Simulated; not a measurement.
# ZrB (doublet): PBE, BLYP, r2SCAN, B97M-V, PBE0, B3LYP over vertical spin and charge gaps, def2-QZVPP

How well do these functionals follow the top wave-function level for ZrB (doublet) over vertical spin and charge gaps?

Program: an electronic-structure code, Gaussian basis. Level of theory: def2-QZVPP, all electrons in the functionals. These are calculated values, not measurements.

Plan: PBE, BLYP, r2SCAN, B97M-V, PBE0, B3LYP, at charge 0, doublet; charge 0, quartet; charge 1, singlet; charge 1, triplet.

2 further runs of the same task are left out: 2 set aside as unsound or not needed.

## 1. What is computed

The geometry is a PBE0/def2-TZVP stationary point (not a proven minimum). No spin-orbit coupling is included. Elements past krypton take def2 core potentials.

2 atoms, charge 0, spin multiplicity 2.

Atoms are counted from 1 here; the program's logs count them from 0.

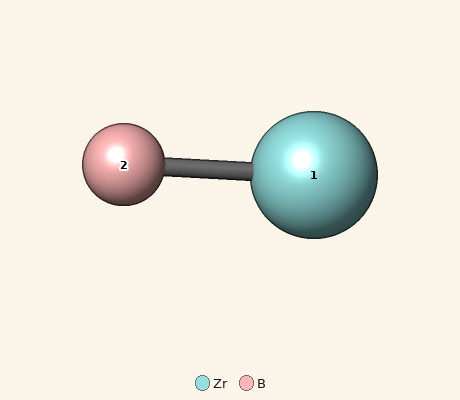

The structure; zirconium light teal, boron pink; atoms are numbered from 1 in the order of the file.

No dispersion term is added; B97M-V holds VV10 nonlocal correlation. B3LYP takes the VWN-RPA correlation.

The geometry shown and the zero of energy belong to the point charge 0, doublet. The yardstick, UCCSD(T), and other wave-function levels (R restricted, U unrestricted, valence and pair active spaces) come from earlier runs.

## 2. PBE, charge 0, doublet

File in.yaml:

```yaml
crystal:
  periodic: [false, false, false]
  atoms:
    - {symbol: Zr, position_ang: [0.000000, 0.000000, 0.000000]}
    - {symbol: B, position_ang: [0.000000, 0.000000, 2.044400]}
basis:
  gaussian: {orbitals: "def2-QZVPP.json"}
magnetization: {spin_polarized: true, initial_magnetization: 1}
hamiltonian: {xc: {name: PBE}}
output: {orbitals: {seedname: orbitals}}
```

Launch:

```
$ dft run in.yaml --threads 2 --pin off --events-out ev --progress --plain --max-ram 24576MiB --backend cuda --devices 0, --max-vram 18GiB
```

Log (excerpt; [...] marks lines left out):

```text
Functional definition: PBE
  name "PBE"
  cite "Perdew, Burke & Ernzerhof, Phys. Rev. Lett. 77, 3865 (1996) doi:10.1103/PhysRevLett.77.3865"
  parent pbe
[...]
563 factors; their error is unknown
[...]
mean field -1949.09786766 eV, -71.6280254907 hartree, gradient 5.5e-6 eV, S^2 1.986023; 33 other end points of the search recorded, 0 dependent functions left out
reference -1949.09790596 eV, -71.6280268981 hartree; 9, 8 occupied and 129, 130 virtual orbitals, 563 factors
Total energy: -1949.09790596 eV, -71.6280268981 hartree
```

It took 37 s on 1 × H100 (card shared with other runs) with 2 threads of AMD EPYC 7R13, shared host; peak host memory 0.82 GiB.

From the report: ⟨S²⟩ of the determinant 1.986 (pure doublet: 0.75). The determinant is far from a pure spin state, so its energy mixes those of several spin states (harmless only where they are near-degenerate, as at dissociation).

## 3. PBE, charge 0, quartet

in.yaml: that of step 2 with these lines changed.

```diff
@@ -7,3 +7,3 @@
   gaussian: {orbitals: "def2-QZVPP.json"}
-magnetization: {spin_polarized: true, initial_magnetization: 1}
+magnetization: {spin_polarized: true, initial_magnetization: 3}
 hamiltonian: {xc: {name: PBE}}
```

Same command.

Log (excerpt; [...] marks lines left out):

```text
Functional definition: PBE
  name "PBE"
  cite "Perdew, Burke & Ernzerhof, Phys. Rev. Lett. 77, 3865 (1996) doi:10.1103/PhysRevLett.77.3865"
  parent pbe
[...]
563 factors; their error is unknown
[...]
mean field -1949.33727352 eV, -71.6368234936 hartree, gradient 7.2e-6 eV, S^2 3.996858; 19 other end points of the search recorded, 0 dependent functions left out
reference -1949.33731449 eV, -71.6368249992 hartree; 10, 7 occupied and 128, 131 virtual orbitals, 563 factors
Total energy: -1949.33731449 eV, -71.6368249992 hartree
```

Wall time 42 s (1 × H100 (card shared with other runs) with 2 threads of AMD EPYC 7R13, shared host); peak host memory 0.8 GiB.

From the report: ⟨S²⟩ of the determinant 3.997 (pure quartet: 3.75).

From charge 0, doublet: -0.239 eV.

## 4. PBE, charge 1, singlet

in.yaml: that of step 3 with these lines changed.

```diff
@@ -7,3 +7,4 @@
   gaussian: {orbitals: "def2-QZVPP.json"}
-magnetization: {spin_polarized: true, initial_magnetization: 3}
+total_charge: 1
+magnetization: {spin_polarized: true, initial_magnetization: 0}
 hamiltonian: {xc: {name: PBE}}
```

The command is unchanged.

Log (excerpt; [...] marks lines left out):

```text
Functional definition: PBE
  name "PBE"
  cite "Perdew, Burke & Ernzerhof, Phys. Rev. Lett. 77, 3865 (1996) doi:10.1103/PhysRevLett.77.3865"
  parent pbe
[...]
563 factors; their error is unknown
[...]
mean field -1942.48438693 eV, -71.3849845566 hartree, gradient 5.7e-6 eV, S^2 0.973096; 32 other end points of the search recorded, 0 dependent functions left out
reference -1942.48442919 eV, -71.3849861093 hartree; 8, 8 occupied and 130, 130 virtual orbitals, 563 factors
Total energy: -1942.48442919 eV, -71.3849861093 hartree
```

It took 27 s on 1 × H100 (card shared with other runs) with 2 threads of AMD EPYC 7R13, shared host; peak host memory 0.8 GiB.

From the report: ⟨S²⟩ of the determinant 0.973 (pure singlet: 0.00). The determinant is far from a pure spin state, so its energy mixes those of several spin states (harmless only where they are near-degenerate, as at dissociation).

From charge 0, doublet: +6.613 eV.

## 5. PBE, charge 1, triplet

in.yaml: that of step 4 with these lines changed.

```diff
@@ -8,3 +8,3 @@
 total_charge: 1
-magnetization: {spin_polarized: true, initial_magnetization: 0}
+magnetization: {spin_polarized: true, initial_magnetization: 2}
 hamiltonian: {xc: {name: PBE}}
```

The command is unchanged.

Log (excerpt; [...] marks lines left out):

```text
Functional definition: PBE
  name "PBE"
  cite "Perdew, Burke & Ernzerhof, Phys. Rev. Lett. 77, 3865 (1996) doi:10.1103/PhysRevLett.77.3865"
  parent pbe
[...]
563 factors; their error is unknown
[...]
mean field -1942.53893082 eV, -71.3869890074 hartree, gradient 4.2e-6 eV, S^2 2.366953; 19 other end points of the search recorded, 0 dependent functions left out
reference -1942.53897479 eV, -71.3869906233 hartree; 9, 7 occupied and 129, 131 virtual orbitals, 563 factors
Total energy: -1942.53897479 eV, -71.3869906233 hartree
```

It took 14 s on 1 × H100 (card shared with other runs) with 2 threads of AMD EPYC 7R13, shared host; peak host memory 0.8 GiB.

From the report: ⟨S²⟩ of the determinant 2.367 (pure triplet: 2.00).

From charge 0, doublet: +6.559 eV.

## 6. BLYP, charge 0, doublet

File in.yaml:

```yaml
crystal:
  periodic: [false, false, false]
  atoms:
    - {symbol: Zr, position_ang: [0.000000, 0.000000, 0.000000]}
    - {symbol: B, position_ang: [0.000000, 0.000000, 2.044400]}
basis:
  gaussian: {orbitals: "def2-QZVPP.json"}
magnetization: {spin_polarized: true, initial_magnetization: 1}
hamiltonian: {xc: {name: BLYP}}
```

The command is unchanged.

Log (excerpt; [...] marks lines left out):

```text
Functional definition: BLYP
  name "BLYP"
  cite "Becke, Phys. Rev. A 38, 3098 (1988) doi:10.1103/PhysRevA.38.3098"
  cite "Lee, Yang & Parr, Phys. Rev. B 37, 785 (1988) doi:10.1103/PhysRevB.37.785"
[...]
563 factors; their error is unknown
[...]
mean field -1948.93658839 eV, -71.6220985868 hartree, gradient 9.4e-6 eV, S^2 1.951501; 34 other end points of the search recorded, 0 dependent functions left out
reference -1948.93682618 eV, -71.6221073252 hartree; 9, 8 occupied and 129, 130 virtual orbitals, 563 factors
Total energy: -1948.93682618 eV, -71.6221073252 hartree
```

Run time: 36 s. Hardware: 1 × H100 (card shared with other runs) with 2 threads of AMD EPYC 7R13, shared host; peak host memory 0.79 GiB.

From the report: ⟨S²⟩ of the determinant 1.952 (pure doublet: 0.75). The determinant is far from a pure spin state, so its energy mixes those of several spin states (harmless only where they are near-degenerate, as at dissociation).

## 7. BLYP, charge 0, quartet

in.yaml: that of step 6 with these lines changed.

```diff
@@ -7,3 +7,3 @@
   gaussian: {orbitals: "def2-QZVPP.json"}
-magnetization: {spin_polarized: true, initial_magnetization: 1}
+magnetization: {spin_polarized: true, initial_magnetization: 3}
 hamiltonian: {xc: {name: BLYP}}
```

Launched as before.

Log (excerpt; [...] marks lines left out):

```text
Functional definition: BLYP
  name "BLYP"
  cite "Becke, Phys. Rev. A 38, 3098 (1988) doi:10.1103/PhysRevA.38.3098"
  cite "Lee, Yang & Parr, Phys. Rev. B 37, 785 (1988) doi:10.1103/PhysRevB.37.785"
[...]
the host takes the grids with the factors
563 factors; their error is unknown
[...]
mean field -1949.10559536 eV, -71.6283094781 hartree, gradient 1.1e-5 eV, S^2 3.995158; 18 other end points of the search recorded, 0 dependent functions left out
reference -1949.10583422 eV, -71.6283182563 hartree; 10, 7 occupied and 128, 131 virtual orbitals, 563 factors
Total energy: -1949.10583422 eV, -71.6283182563 hartree
```

Run time: 33 s. Hardware: 1 × H100 (card shared with other runs) with 2 threads of AMD EPYC 7R13, shared host; peak host memory 0.93 GiB.

From the report: ⟨S²⟩ of the determinant 3.995 (pure quartet: 3.75).

From charge 0, doublet: -0.169 eV.

## 8. BLYP, charge 1, singlet

in.yaml: that of step 7 with these lines changed.

```diff
@@ -7,3 +7,4 @@
   gaussian: {orbitals: "def2-QZVPP.json"}
-magnetization: {spin_polarized: true, initial_magnetization: 3}
+total_charge: 1
+magnetization: {spin_polarized: true, initial_magnetization: 0}
 hamiltonian: {xc: {name: BLYP}}
```

Same command.

Log (excerpt; [...] marks lines left out):

```text
Functional definition: BLYP
  name "BLYP"
  cite "Becke, Phys. Rev. A 38, 3098 (1988) doi:10.1103/PhysRevA.38.3098"
  cite "Lee, Yang & Parr, Phys. Rev. B 37, 785 (1988) doi:10.1103/PhysRevB.37.785"
[...]
563 factors; their error is unknown
[...]
mean field -1942.40707002 eV, -71.3821432123 hartree, gradient 3.4e-6 eV, S^2 0.996906; 32 other end points of the search recorded, 0 dependent functions left out
reference -1942.40733485 eV, -71.3821529449 hartree; 8, 8 occupied and 130, 130 virtual orbitals, 563 factors
Total energy: -1942.40733485 eV, -71.3821529449 hartree
```

Run time: 27 s. Hardware: 1 × H100 (card shared with other runs) with 2 threads of AMD EPYC 7R13, shared host; peak host memory 0.79 GiB.

From the report: ⟨S²⟩ of the determinant 0.997 (pure singlet: 0.00). The determinant is far from a pure spin state, so its energy mixes those of several spin states (harmless only where they are near-degenerate, as at dissociation).

From charge 0, doublet: +6.529 eV.

## 9. BLYP, charge 1, triplet

in.yaml: that of step 8 with these lines changed.

```diff
@@ -8,3 +8,3 @@
 total_charge: 1
-magnetization: {spin_polarized: true, initial_magnetization: 0}
+magnetization: {spin_polarized: true, initial_magnetization: 2}
 hamiltonian: {xc: {name: BLYP}}
```

Launched as before.

Log (excerpt; [...] marks lines left out):

```text
Functional definition: BLYP
  name "BLYP"
  cite "Becke, Phys. Rev. A 38, 3098 (1988) doi:10.1103/PhysRevA.38.3098"
  cite "Lee, Yang & Parr, Phys. Rev. B 37, 785 (1988) doi:10.1103/PhysRevB.37.785"
[...]
563 factors; their error is unknown
[...]
mean field -1942.41314576 eV, -71.3823664917 hartree, gradient 7.6e-6 eV, S^2 2.368012; 19 other end points of the search recorded, 0 dependent functions left out
reference -1942.41341138 eV, -71.3823762529 hartree; 9, 7 occupied and 129, 131 virtual orbitals, 563 factors
Total energy: -1942.41341138 eV, -71.3823762529 hartree
```

Run time: 16 s. Hardware: 1 × H100 (card shared with other runs) with 2 threads of AMD EPYC 7R13, shared host; peak host memory 0.8 GiB.

From the report: ⟨S²⟩ of the determinant 2.368 (pure triplet: 2.00).

From charge 0, doublet: +6.523 eV.

## 10. r2SCAN, charge 0, doublet

File in.yaml:

```yaml
crystal:
  periodic: [false, false, false]
  atoms:
    - {symbol: Zr, position_ang: [0.000000, 0.000000, 0.000000]}
    - {symbol: B, position_ang: [0.000000, 0.000000, 2.044400]}
basis:
  gaussian: {orbitals: "def2-QZVPP.json"}
magnetization: {spin_polarized: true, initial_magnetization: 1}
hamiltonian: {xc: {name: r2SCAN}}
```

Launched as before.

Log (excerpt; [...] marks lines left out):

```text
Functional definition: r2SCAN
  name "r2SCAN"
  cite "Furness, Kaplan, Ning, Perdew & Sun, J. Phys. Chem. Lett. 11, 8208 (2020) doi:10.1021/acs.jpclett.0c02405"
  cite "Furness, Kaplan, Ning, Perdew & Sun, J. Phys. Chem. Lett. 11, 9248 (2020) doi:10.1021/acs.jpclett.0c03077"
  parent r2scan
[...]
563 factors; their error is unknown
[...]
mean field -1949.95991507 eV, -71.6597051484 hartree, gradient 2.4e-6 eV, S^2 2.259163; 30 other end points of the search recorded, 0 dependent functions left out
reference -1949.95994037 eV, -71.6597060782 hartree; 9, 8 occupied and 129, 130 virtual orbitals, 563 factors
Total energy: -1949.95994037 eV, -71.6597060782 hartree
```

Run time: 36 s. Hardware: 1 × H100 (card shared with other runs) with 2 threads of AMD EPYC 7R13, shared host; peak host memory 0.85 GiB.

From the report: ⟨S²⟩ of the determinant 2.259 (pure doublet: 0.75). The determinant is far from a pure spin state, so its energy mixes those of several spin states (harmless only where they are near-degenerate, as at dissociation).

## 11. r2SCAN, charge 0, quartet

in.yaml: that of step 10 with these lines changed.

```diff
@@ -7,3 +7,3 @@
   gaussian: {orbitals: "def2-QZVPP.json"}
-magnetization: {spin_polarized: true, initial_magnetization: 1}
+magnetization: {spin_polarized: true, initial_magnetization: 3}
 hamiltonian: {xc: {name: r2SCAN}}
```

Launched as before.

Log (excerpt; [...] marks lines left out):

```text
Functional definition: r2SCAN
  name "r2SCAN"
  cite "Furness, Kaplan, Ning, Perdew & Sun, J. Phys. Chem. Lett. 11, 8208 (2020) doi:10.1021/acs.jpclett.0c02405"
  cite "Furness, Kaplan, Ning, Perdew & Sun, J. Phys. Chem. Lett. 11, 9248 (2020) doi:10.1021/acs.jpclett.0c03077"
  parent r2scan
[...]
563 factors; their error is unknown
[...]
mean field -1950.17221374 eV, -71.6675069806 hartree, gradient 8.2e-6 eV, S^2 4.373198; 22 other end points of the search recorded, 0 dependent functions left out
reference -1950.17224034 eV, -71.6675079583 hartree; 10, 7 occupied and 128, 131 virtual orbitals, 563 factors
Total energy: -1950.17224034 eV, -71.6675079583 hartree
```

Wall time 74 s (1 × H100 (card shared with other runs) with 2 threads of AMD EPYC 7R13, shared host); peak host memory 0.83 GiB.

From the report: ⟨S²⟩ of the determinant 4.373 (pure quartet: 3.75). The determinant is far from a pure spin state, so its energy mixes those of several spin states (harmless only where they are near-degenerate, as at dissociation).

From charge 0, doublet: -0.212 eV.

## 12. r2SCAN, charge 1, singlet

in.yaml: that of step 11 with these lines changed.

```diff
@@ -7,3 +7,4 @@
   gaussian: {orbitals: "def2-QZVPP.json"}
-magnetization: {spin_polarized: true, initial_magnetization: 3}
+total_charge: 1
+magnetization: {spin_polarized: true, initial_magnetization: 0}
 hamiltonian: {xc: {name: r2SCAN}}
```

Same command.

Log (excerpt; [...] marks lines left out):

```text
Functional definition: r2SCAN
  name "r2SCAN"
  cite "Furness, Kaplan, Ning, Perdew & Sun, J. Phys. Chem. Lett. 11, 8208 (2020) doi:10.1021/acs.jpclett.0c02405"
  cite "Furness, Kaplan, Ning, Perdew & Sun, J. Phys. Chem. Lett. 11, 9248 (2020) doi:10.1021/acs.jpclett.0c03077"
  parent r2scan
[...]
563 factors; their error is unknown
[...]
mean field -1943.40247534 eV, -71.4187236833 hartree, gradient 1.6e-6 eV, S^2 1.520551; 36 other end points of the search recorded, 0 dependent functions left out
reference -1943.40249302 eV, -71.4187243330 hartree; 8, 8 occupied and 130, 130 virtual orbitals, 563 factors
Total energy: -1943.40249302 eV, -71.4187243330 hartree
```

Run time: 41 s. Hardware: 1 × H100 (card shared with other runs) with 2 threads of AMD EPYC 7R13, shared host; peak host memory 0.84 GiB.

From the report: ⟨S²⟩ of the determinant 1.521 (pure singlet: 0.00). The determinant is far from a pure spin state, so its energy mixes those of several spin states (harmless only where they are near-degenerate, as at dissociation).

From charge 0, doublet: +6.557 eV.

## 13. r2SCAN, charge 1, triplet

in.yaml: that of step 12 with these lines changed.

```diff
@@ -8,3 +8,3 @@
 total_charge: 1
-magnetization: {spin_polarized: true, initial_magnetization: 0}
+magnetization: {spin_polarized: true, initial_magnetization: 2}
 hamiltonian: {xc: {name: r2SCAN}}
```

Same command.

Log (excerpt; [...] marks lines left out):

```text
Functional definition: r2SCAN
  name "r2SCAN"
  cite "Furness, Kaplan, Ning, Perdew & Sun, J. Phys. Chem. Lett. 11, 8208 (2020) doi:10.1021/acs.jpclett.0c02405"
  cite "Furness, Kaplan, Ning, Perdew & Sun, J. Phys. Chem. Lett. 11, 9248 (2020) doi:10.1021/acs.jpclett.0c03077"
  parent r2scan
[...]
563 factors; their error is unknown
[...]
mean field -1943.47073827 eV, -71.4212322997 hartree, gradient 3.5e-6 eV, S^2 2.618623; 24 other end points of the search recorded, 0 dependent functions left out
reference -1943.47075635 eV, -71.4212329642 hartree; 9, 7 occupied and 129, 131 virtual orbitals, 563 factors
Total energy: -1943.47075635 eV, -71.4212329642 hartree
```

Wall time 73 s (1 × H100 (card shared with other runs) with 2 threads of AMD EPYC 7R13, shared host); peak host memory 0.84 GiB.

From the report: ⟨S²⟩ of the determinant 2.619 (pure triplet: 2.00). The determinant is far from a pure spin state, so its energy mixes those of several spin states (harmless only where they are near-degenerate, as at dissociation).

From charge 0, doublet: +6.489 eV.

## 14. B97M-V, charge 0, doublet

File in.yaml:

```yaml
crystal:
  periodic: [false, false, false]
  atoms:
    - {symbol: Zr, position_ang: [0.000000, 0.000000, 0.000000]}
    - {symbol: B, position_ang: [0.000000, 0.000000, 2.044400]}
basis:
  gaussian: {orbitals: "def2-QZVPP.json"}
magnetization: {spin_polarized: true, initial_magnetization: 1}
hamiltonian: {xc: {name: B97M-V}}
```

Launched as before.

Log (excerpt; [...] marks lines left out):

```text
Functional definition: B97M-V
  name "B97M-V"
  cite "Mardirossian & Head-Gordon, J. Chem. Phys. 142, 074111 (2015) doi:10.1063/1.4907719"
  cite "Becke, J. Chem. Phys. 107, 8554 (1997) doi:10.1063/1.475007"
  cite "Vydrov & Van Voorhis, J. Chem. Phys. 133, 244103 (2010) doi:10.1063/1.3521275"
  # Of w^i u^j: cxij and so on, Table III.
[...]
  gx(w, u) = cx00 + cx01*u + cx02*u^2 + (cx10 + cx11*u)*w
  gss(w, u) = css00 + css02*u^2 + css10*w + (css32*w^3 + css42*w^4)*u^2
  gos(w, u) = cos00 + cos01*u + cos03*u^3 + cos10*w + cos32*w^3*u^2
[...]
      + integral(e_c_pw_mod_opposite_spin*gos(b97_w_opposite, b97_u_opposite)) + vv10(b, c)
563 factors; their error is unknown
[...]
mean field -1950.13551827 eV, -71.6661584471 hartree, gradient 2.2e-6 eV, S^2 1.916420; 27 other end points of the search recorded, 0 dependent functions left out
reference -1950.13557277 eV, -71.6661604498 hartree; 9, 8 occupied and 129, 130 virtual orbitals, 563 factors
Total energy: -1950.13557277 eV, -71.6661604498 hartree
```

Run time: 53 s. Hardware: 1 × H100 (card shared with other runs) with 2 threads of AMD EPYC 7R13, shared host; peak host memory 0.92 GiB.

From the report: ⟨S²⟩ of the determinant 1.916 (pure doublet: 0.75). The determinant is far from a pure spin state, so its energy mixes those of several spin states (harmless only where they are near-degenerate, as at dissociation).

## 15. B97M-V, charge 0, quartet

in.yaml: that of step 14 with these lines changed.

```diff
@@ -7,3 +7,3 @@
   gaussian: {orbitals: "def2-QZVPP.json"}
-magnetization: {spin_polarized: true, initial_magnetization: 1}
+magnetization: {spin_polarized: true, initial_magnetization: 3}
 hamiltonian: {xc: {name: B97M-V}}
```

The command is unchanged.

Log (excerpt; [...] marks lines left out):

```text
Functional definition: B97M-V
  name "B97M-V"
  cite "Mardirossian & Head-Gordon, J. Chem. Phys. 142, 074111 (2015) doi:10.1063/1.4907719"
  cite "Becke, J. Chem. Phys. 107, 8554 (1997) doi:10.1063/1.475007"
  cite "Vydrov & Van Voorhis, J. Chem. Phys. 133, 244103 (2010) doi:10.1063/1.3521275"
  # Of w^i u^j: cxij and so on, Table III.
[...]
  gx(w, u) = cx00 + cx01*u + cx02*u^2 + (cx10 + cx11*u)*w
  gss(w, u) = css00 + css02*u^2 + css10*w + (css32*w^3 + css42*w^4)*u^2
  gos(w, u) = cos00 + cos01*u + cos03*u^3 + cos10*w + cos32*w^3*u^2
[...]
      + integral(e_c_pw_mod_opposite_spin*gos(b97_w_opposite, b97_u_opposite)) + vv10(b, c)
563 factors; their error is unknown
[...]
mean field -1950.44659714 eV, -71.6775903848 hartree, gradient 7.9e-6 eV, S^2 3.882195; 15 other end points of the search recorded, 0 dependent functions left out
reference -1950.44665505 eV, -71.6775925130 hartree; 10, 7 occupied and 128, 131 virtual orbitals, 563 factors
Total energy: -1950.44665505 eV, -71.6775925130 hartree
```

Run time: 29 s. Hardware: 1 × H100 (card shared with other runs) with 2 threads of AMD EPYC 7R13, shared host; peak host memory 0.92 GiB.

From the report: ⟨S²⟩ of the determinant 3.882 (pure quartet: 3.75).

From charge 0, doublet: -0.311 eV.

## 16. B97M-V, charge 1, singlet

in.yaml: that of step 15 with these lines changed.

```diff
@@ -7,3 +7,4 @@
   gaussian: {orbitals: "def2-QZVPP.json"}
-magnetization: {spin_polarized: true, initial_magnetization: 3}
+total_charge: 1
+magnetization: {spin_polarized: true, initial_magnetization: 0}
 hamiltonian: {xc: {name: B97M-V}}
```

The command is unchanged.

Log (excerpt; [...] marks lines left out):

```text
Functional definition: B97M-V
  name "B97M-V"
  cite "Mardirossian & Head-Gordon, J. Chem. Phys. 142, 074111 (2015) doi:10.1063/1.4907719"
  cite "Becke, J. Chem. Phys. 107, 8554 (1997) doi:10.1063/1.475007"
  cite "Vydrov & Van Voorhis, J. Chem. Phys. 133, 244103 (2010) doi:10.1063/1.3521275"
  # Of w^i u^j: cxij and so on, Table III.
[...]
  gx(w, u) = cx00 + cx01*u + cx02*u^2 + (cx10 + cx11*u)*w
  gss(w, u) = css00 + css02*u^2 + css10*w + (css32*w^3 + css42*w^4)*u^2
  gos(w, u) = cos00 + cos01*u + cos03*u^3 + cos10*w + cos32*w^3*u^2
[...]
      + integral(e_c_pw_mod_opposite_spin*gos(b97_w_opposite, b97_u_opposite)) + vv10(b, c)
563 factors; their error is unknown
[...]
mean field -1943.72874886 eV, -71.4307140140 hartree, gradient 7.9e-6 eV, S^2 0.709154; 25 other end points of the search recorded, 0 dependent functions left out
reference -1943.72880961 eV, -71.4307162465 hartree; 8, 8 occupied and 130, 130 virtual orbitals, 563 factors
Total energy: -1943.72880961 eV, -71.4307162465 hartree
```

It took 32 s on 1 × H100 (card shared with other runs) with 2 threads of AMD EPYC 7R13, shared host; peak host memory 0.94 GiB.

From the report: ⟨S²⟩ of the determinant 0.709 (pure singlet: 0.00). The determinant is far from a pure spin state, so its energy mixes those of several spin states (harmless only where they are near-degenerate, as at dissociation).

From charge 0, doublet: +6.407 eV.

(Continued in part 2 of 2.)
